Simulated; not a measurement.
# Sb_O in Al₂O₃: formation energy and charge states

Sb on an O site (Sb_O) in Al₂O₃ (R3̄c), in a supercell of 80 atoms. The total energies were computed with PBEsol. Formation energies are given with chemical potentials of the pure elements. For O that is the O-rich limit. Other conditions shift all charge states alike, by an amount that depends on the compounds of Sb too. The solid line is the lowest formation energy, dotted lines continue each charge state, and the slope is the charge.

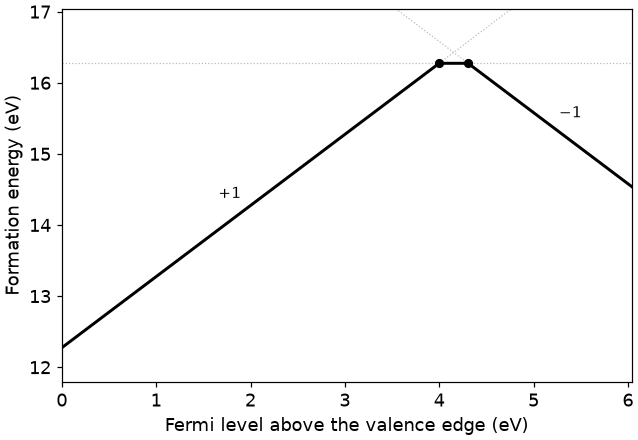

From the valence edge to the conduction edge the lowest charge state goes +1 → 0 → −1. The transition levels are ε(+1/0) = 4.00 eV and ε(0/−1) = 4.31 eV above the valence edge.

Charge states from +1 to −1 were run. Charged states carry corrections for the periodic images and the potential's zero, of up to 0.55 eV. PBEsol gives a gap of 6.04 eV, probably less than the measured one, and it can misplace deep levels by an eV or more. Sb is taken from the pure element. If one of its compounds is more stable under these conditions, the defect costs more, by the same amount in every charge state.

Wall times in the study that this comes from, which may hold more runs than are used here, all on 4 threads of Arm Neoverse V1, shared host:

| run | level | formula | atoms | charge | k-mesh | cutoff | runs | wall time |
| --- | --- | --- | --- | --- | --- | --- | --- | --- |
| relaxation of atoms | PBEsol | Al32SbO47 | 80 | -1 | 1×1×1 | 420 eV | 1 | 86 s |
| relaxation of atoms | PBEsol, spin-polarised | Al32SbO47 | 80 | 0 | 1×1×1 | 420 eV | 1 | 3.1 min |
| relaxation of atoms | PBEsol | Al32SbO47 | 80 | +1 | 1×1×1 | 420 eV | 1 | 3.1 min |
| relaxation of atoms | PBEsol, spin-polarised | Al32SbO47 | 80 | +1 | 1×1×1 | 420 eV | 1 | 4.8 min |
| relaxation of atoms and bands | PBEsol | Al2O3 | 10 | 0 | 2×2×2 | 420 eV | 1 | 3 s |
| SCF, from a saved state | PBEsol | Al32SbO47 | 80 | -1 | 2×2×2 | 420 eV | 1 | 70 s |
| SCF, from a saved state | PBEsol, spin-polarised | Al32SbO47 | 80 | 0 | 2×2×2 | 420 eV | 3 | 2.3 to 2.5 min each |
| SCF and fields at the nuclei, from a saved state | PBEsol, spin-polarised | Al32SbO47 | 80 | 0 | 2×2×2 | 420 eV | 1 | 2.3 min |
| SCF, from a saved state | PBEsol | Al32SbO47 | 80 | +1 | 2×2×2 | 420 eV | 1 | 64 s |
| SCF and fields at the nuclei, from a saved state | PBEsol, spin-polarised | Al32SbO47 | 80 | +1 | 2×2×2 | 420 eV | 1 | 2.5 min |
| SCF and bands | PBEsol | Al2O3 | 10 | 0 | 4×4×4 | 420 eV | 1 | 3 s |
| place-levels (post-processing) | PBEsol | Al32SbO47 | 80 | 0 | – | – | 1 | 0.5 s |

Each time is that of one step. Some steps read the files of earlier runs, which need not all be listed here.
